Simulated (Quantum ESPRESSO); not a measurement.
## AlN (F-43m): modes at Γ and the response to a field

Aim: the zone-centre modes of AlN (F-43m).

Main program and level: Quantum ESPRESSO 7.5; DFT LDA, scalar-relativistic, plane waves, GBRV ultrasoft pseudopotentials.

## 1. Starting point

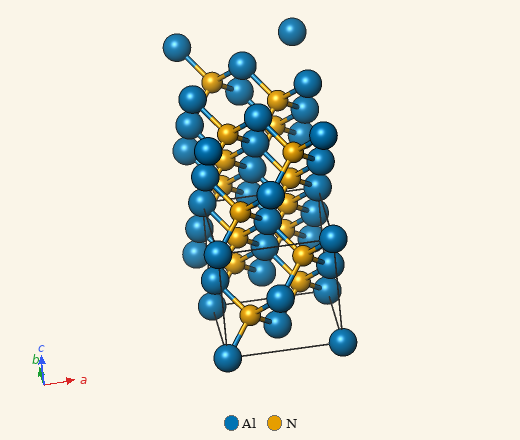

The starting structure, seen from a free direction (aluminium blue, nitrogen orange). 1×2×2 cells are drawn. This picture shows the conventional cell, with its axes. Bonds to atoms that aren't drawn are left out. Some periodic images of atoms are drawn too.

## 2. A probe with smearing

Before anything dear is run, a loose run with smearing shows whether this is a metal and how far the cell is from rest.

Contents of probe.in:

```
 &control
    calculation='scf',
    prefix='x',
    outdir='./tmp',
    pseudo_dir='./pseudo',
    tprnfor=.true.,
    tstress=.true.,
    verbosity='high',
 /
 &system
    ibrav=0,
    nat=2,
    ntyp=2,
    ecutwfc=55.0,
    ecutrho=440.0,
    occupations='smearing',
    smearing='gaussian',
    degauss=0.01,
 /
 &electrons
    conv_thr=1.0d-07,
    mixing_beta=0.7,
    electron_maxstep=100,
 /
ATOMIC_SPECIES
 Al     26.9815  Al.upf
 N      14.0070  N.upf
CELL_PARAMETERS angstrom
    -2.183993560    0.000000000    2.183993560
     0.000000000    2.183993560    2.183993560
    -2.183993560    2.183993560    0.000000000
ATOMIC_POSITIONS crystal
 Al     0.000000000   0.000000000   0.000000000
 N      0.750000000   0.750000000   0.750000000
K_POINTS automatic
 8 8 8 0 0 0
```

Command:

```console
OMP_NUM_THREADS=1 mpirun -n 4 pw.x -nk 4 -in probe.in > probe.out
```

The program printed:

```text
[banners, grids, parts of the stress and lines that vanish by symmetry left out]
Program PWSCF v.7.5
     Message from routine setup:
     using ibrav=0 with symmetry is DISCOURAGED, use correct ibrav instead
[...]
kinetic-energy cutoff     =      55.0000  Ry
     charge density cutoff     =     440.0000  Ry
     scf convergence threshold =      1.0E-07
[...]
Exchange-correlation= SLA  PZ   NOGX NOGC
                           (   1   1   0   0   0   0   0)
[...]
24 Sym. Ops. (no inversion) found
[...]
(     0          1          0      )
                  (     0          0          1      )
[...]
(  0.0000000  1.0000000  0.0000000 )
                  ( -0.0000000 -0.0000000  1.0000000 )
[...]
(     1          0         -1      )
                  (     0          0         -1      )
[...]
(  0.0000000  1.0000000  0.0000000 )
[...]
(    -1          0          1      )
                  (    -1          0          0      )
[...]
( -0.0000000 -0.0000000  1.0000000 )
                  (  0.0000000 -1.0000000 -0.0000000 )
[...]
number of k points=    29  Gaussian smearing, width (Ry)=  0.0100
[...]
End of self-consistent calculation
[...]
the Fermi energy is     8.9833 ev
!    total energy              =     -27.02022252 Ry
[...]
convergence has been achieved in   7 iterations
[...]
atom    1 type  1   force =    -0.00000000   -0.00000000    0.00000000
     atom    2 type  2   force =     0.00000000    0.00000000   -0.00000000
[...]
Total force =     0.000000     Total SCF correction =     0.000000
[...]
total   stress  (Ry/bohr**3)                   (kbar)     P=      -28.22
[...]
XML data file, charge density, pseudopotentials, collected wavefunctions

   JOB DONE.
```

Run time: 2.4 s. Hardware: 4 MPI ranks of Intel Xeon at 2.60GHz (Ice Lake), shared host; 8.6 s of CPU time.

This step gave:

```
volume per atom   : 10.42 Å³
pressure          : -2.822 GPa
gap on the k-mesh : 3.220 eV
```

A gap of 3.2 eV opens on this mesh, so the crystal is taken as an insulator; the start stands at -2.8 GPa.

## 3. Relaxation

The relaxation runs at a cutoff a fifth above that of the response, since stress converges more slowly with the basis than frequencies do. Forces and stress are brought to rest with tight thresholds.

Contents of relax.in:

```
 &control
    calculation='vc-relax',
    prefix='x',
    outdir='./tmp',
    pseudo_dir='./pseudo',
    tprnfor=.true.,
    tstress=.true.,
    forc_conv_thr=2.0d-05,
    etot_conv_thr=1.0d-07,
    nstep=40,
 /
 &system
    ibrav=0,
    nat=2,
    ntyp=2,
    ecutwfc=66,
    ecutrho=528.0,
    occupations='fixed',
    nbnd=6,
 /
 &electrons
    conv_thr=1.0d-11,
    mixing_beta=0.7,
    electron_maxstep=100,
 /
 &ions
 /
 &cell
    press_conv_thr=0.2,
 /
ATOMIC_SPECIES
 Al     26.9815  Al.upf
 N      14.0070  N.upf
CELL_PARAMETERS angstrom
    -2.183993560    0.000000000    2.183993560
     0.000000000    2.183993560    2.183993560
    -2.183993560    2.183993560    0.000000000
ATOMIC_POSITIONS crystal
 Al     0.000000000   0.000000000   0.000000000
 N      0.750000000   0.750000000   0.750000000
K_POINTS automatic
 8 8 8 0 0 0
```

Command:

```console
OMP_NUM_THREADS=1 mpirun -n 4 pw.x -nk 4 -in relax.in > relax.out
```

The program printed:

```text
[banners, grids, parts of the stress and lines that vanish by symmetry left out]
[banner, memory and clock lines left out]
Program PWSCF v.7.5

[...]
kinetic-energy cutoff     =      66.0000  Ry
     charge density cutoff     =     528.0000  Ry
     scf convergence threshold =      1.0E-11
[...]
energy convergence thresh.=      1.0E-07
     force convergence thresh. =      2.0E-05
     press convergence thresh. =      2.0E-01
     Exchange-correlation= SLA  PZ   NOGX NOGC
                           (   1   1   0   0   0   0   0)
[...]
24 Sym. Ops. (no inversion) found
[...]
number of k points=    29
[...]
End of self-consistent calculation
[...]
highest occupied, lowest unoccupied level (ev):     6.6693    9.8892
!    total energy              =     -27.02042015 Ry
[...]
convergence has been achieved in  15 iterations
[...]
atom    1 type  1   force =     0.00000000    0.00000000   -0.00000000
     atom    2 type  2   force =    -0.00000000   -0.00000000    0.00000000
     Total force =     0.000000     Total SCF correction =     0.000000
[...]
total   stress  (Ry/bohr**3)                   (kbar)     P=      -27.51
[...]
number of bfgs steps    =   0
[...]
CELL_PARAMETERS (angstrom)
[...]
ATOMIC_POSITIONS (crystal)
Al              -0.0000000000       -0.0000000000        0.0000000000
N                0.7500000000        0.7500000000        0.7500000000
[...]
New effective cutoffs (rho, wfc):  531.07   66.60
[...]
End of self-consistent calculation
[...]
highest occupied, lowest unoccupied level (ev):     6.8169   10.0427
!    total energy              =     -27.02059471 Ry
[...]
convergence has been achieved in   7 iterations
[...]
atom    1 type  1   force =    -0.00000000    0.00000000   -0.00000000
     atom    2 type  2   force =    -0.00000000   -0.00000000    0.00000000
     Total force =     0.000000     Total SCF correction =     0.000000
[...]
total   stress  (Ry/bohr**3)                   (kbar)     P=        1.45
[...]
number of bfgs steps    =   1
[...]
CELL_PARAMETERS (angstrom)
[...]
ATOMIC_POSITIONS (crystal)
Al              -0.0000000000       -0.0000000000        0.0000000000
N                0.7500000000        0.7500000000        0.7500000000
[...]
New effective cutoffs (rho, wfc):  530.83   66.57
[...]
End of self-consistent calculation
[...]
highest occupied, lowest unoccupied level (ev):     6.8095   10.0350
!    total energy              =     -27.02059517 Ry
[...]
convergence has been achieved in   7 iterations
[...]
atom    1 type  1   force =     0.00000000    0.00000000   -0.00000000
     atom    2 type  2   force =     0.00000000    0.00000000   -0.00000000
     Total force =     0.000000     Total SCF correction =     0.000000
[...]
total   stress  (Ry/bohr**3)                   (kbar)     P=       -0.03
[...]
number of bfgs steps    =   2
[...]
small trust_radius: resetting bfgs history
[...]
CELL_PARAMETERS (angstrom)
[...]
ATOMIC_POSITIONS (crystal)
Al              -0.0000000000       -0.0000000000        0.0000000000
N                0.7500000000        0.7500000000        0.7500000000
[...]
New effective cutoffs (rho, wfc):  530.83   66.57
[...]
End of self-consistent calculation
[...]
highest occupied, lowest unoccupied level (ev):     6.8097   10.0352
!    total energy              =     -27.02059517 Ry
[...]
convergence has been achieved in   4 iterations
[...]
atom    1 type  1   force =     0.00000000    0.00000000    0.00000000
     atom    2 type  2   force =     0.00000000   -0.00000000    0.00000000
     Total force =     0.000000     Total SCF correction =     0.000000
[...]
total   stress  (Ry/bohr**3)                   (kbar)     P=        0.00
[...]
bfgs converged in   4 scf cycles and   3 bfgs steps
[...]
End of BFGS Geometry Optimization
     Final enthalpy           =     -27.0205951740 Ry
     File ./tmp/x.bfgs deleted, as requested
[...]
CELL_PARAMETERS (angstrom)
[...]
ATOMIC_POSITIONS (crystal)
Al              -0.0000000000       -0.0000000000        0.0000000000
N                0.7500000000        0.7500000000        0.7500000000
[...]
Final scf calculation at the relaxed structure.
[...]
kinetic-energy cutoff     =      66.0000  Ry
     charge density cutoff     =     528.0000  Ry
     scf convergence threshold =      1.0E-13
[...]
press convergence thresh. =      2.0E-01
     Exchange-correlation= SLA  PZ   NOGX NOGC
                           (   1   1   0   0   0   0   0)
[...]
24 Sym. Ops. (no inversion) found
[...]
number of k points=    29
[...]
c_bands:  1 eigenvalues not converged
[...]
End of self-consistent calculation
[...]
highest occupied, lowest unoccupied level (ev):     6.8097   10.0352
!    total energy              =     -27.02059344 Ry
[...]
convergence has been achieved in  24 iterations
[...]
atom    1 type  1   force =     0.00000000    0.00000000    0.00000000
     atom    2 type  2   force =    -0.00000000   -0.00000000   -0.00000000
     Total force =     0.000000     Total SCF correction =     0.000000
[...]
total   stress  (Ry/bohr**3)                   (kbar)     P=       -0.04
[...]
XML data file, charge density, pseudopotentials, collected wavefunctions
```

Run time: 7.6 s. Hardware: 4 MPI ranks; 29 s of CPU time.

The steps of the relaxation:

```
step  energy less that of the first step (eV)  largest force (eV/Å)  pressure (GPa)  volume (Å³)
   1                                   0.0000                0.0000           -2.75        20.83
   2                                  -0.0024                0.0000            0.14        20.54
   3                                  -0.0024                0.0000            0.00        20.56
   4                                  -0.0024                0.0000            0.00        20.56
   5                                  -0.0024                0.0000            0.00        20.56
```

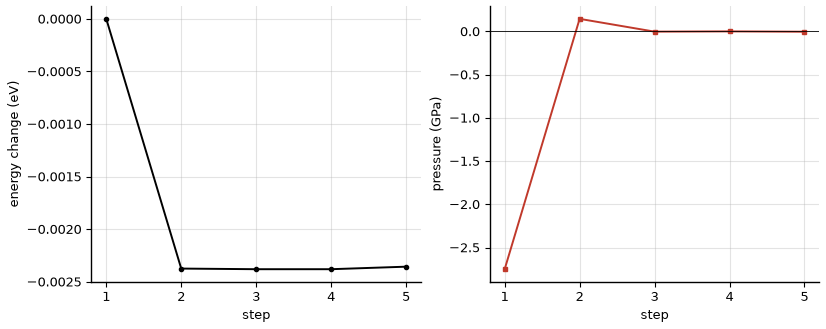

Energy and pressure along the relaxation.

```
conventional cell, symmetrised  before  after  change
                         a (Å)   4.368  4.349  -0.4 %
                         b (Å)   4.368  4.349  -0.4 %
                         c (Å)   4.368  4.349  -0.4 %
              volume (Å³/atom)   10.42  10.28  -1.3 %
```

Final coordinates:

```cif
data_structure
_symmetry_space_group_name_H-M 'P 1'
_symmetry_Int_Tables_number 1
_cell_length_a 3.0749
_cell_length_b 3.0749
_cell_length_c 3.0749
_cell_angle_alpha 60.000
_cell_angle_beta 60.000
_cell_angle_gamma 60.000
_cell_volume 20.56
loop_
_atom_site_label
_atom_site_type_symbol
_atom_site_fract_x
_atom_site_fract_y
_atom_site_fract_z
_atom_site_occupancy
Al1 Al 0.00000 0.00000 0.00000 1
N2 N 0.75000 0.75000 0.75000 1
```

The last row of the table of steps is pw.x's closing run on a basis chosen anew for the final cell, so its energy can jump.

This step gave:

- volume per atom: 10.28 Å³
- pressure: -0.004 GPa
- gap on the k-mesh: 3.225 eV

The volume changes by -1.3 % from the cell with which this run began.

## 4. Ground state

The response is built on this ground state, so it is converged far tighter than an energy would need. With a gap, occupations are fixed, which also allows the response to an electric field.

Contents of scf.in:

```
 &control
    calculation='scf',
    prefix='x',
    outdir='./tmp',
    pseudo_dir='./pseudo',
    tprnfor=.true.,
    tstress=.true.,
 /
 &system
    ibrav=0,
    nat=2,
    ntyp=2,
    ecutwfc=55.0,
    ecutrho=440.0,
    occupations='fixed',
    nbnd=6,
 /
 &electrons
    conv_thr=1.0d-12,
    mixing_beta=0.7,
    electron_maxstep=100,
 /
ATOMIC_SPECIES
 Al     26.9815  Al.upf
 N      14.0070  N.upf
CELL_PARAMETERS angstrom
    -2.174279640    0.000000000    2.174279640
     0.000000000    2.174279640    2.174279640
    -2.174279640    2.174279640    0.000000000
ATOMIC_POSITIONS crystal
 Al     0.000000000   0.000000000   0.000000000
 N      0.750000000   0.750000000   0.750000000
K_POINTS automatic
 8 8 8 0 0 0
```

Command:

```console
OMP_NUM_THREADS=1 mpirun -n 4 pw.x -nk 4 -in scf.in > scf.out
```

The program printed:

```text
[banners, grids, parts of the stress and lines that vanish by symmetry left out]
[banner, memory and clock lines left out]
Program PWSCF v.7.5

[...]
kinetic-energy cutoff     =      55.0000  Ry
     charge density cutoff     =     440.0000  Ry
     scf convergence threshold =      1.0E-12
[...]
Exchange-correlation= SLA  PZ   NOGX NOGC
                           (   1   1   0   0   0   0   0)
[...]
24 Sym. Ops. (no inversion) found
[...]
number of k points=    29
[...]
End of self-consistent calculation
[...]
highest occupied, lowest unoccupied level (ev):     6.8099   10.0352
!    total energy              =     -27.02039643 Ry
[...]
convergence has been achieved in  16 iterations
[...]
atom    1 type  1   force =     0.00000000    0.00000000   -0.00000000
     atom    2 type  2   force =    -0.00000000    0.00000000   -0.00000000
     Total force =     0.000000     Total SCF correction =     0.000000
[...]
total   stress  (Ry/bohr**3)                   (kbar)     P=       -1.22
[...]
XML data file, charge density, pseudopotentials, collected wavefunctions
```

It took 3 s on 4 MPI ranks.

Read from the output:

```
pressure : -0.122 GPa
```

The cell stands at -0.12 GPa, close enough for phonons.

[end of part 1 of 2]

[Host names and launcher messages were left out of these logs when they were recorded.]

[Logs are printed without paths, hosts, clocks, repeated set-up lines and the standing remarks that a program may print on its own settings, such as how far it seeks lower states.]

[Hosts, paths, dates, database ids (printed as entryN), source tags and the programs' standing remarks are cut or masked in the printed files.]
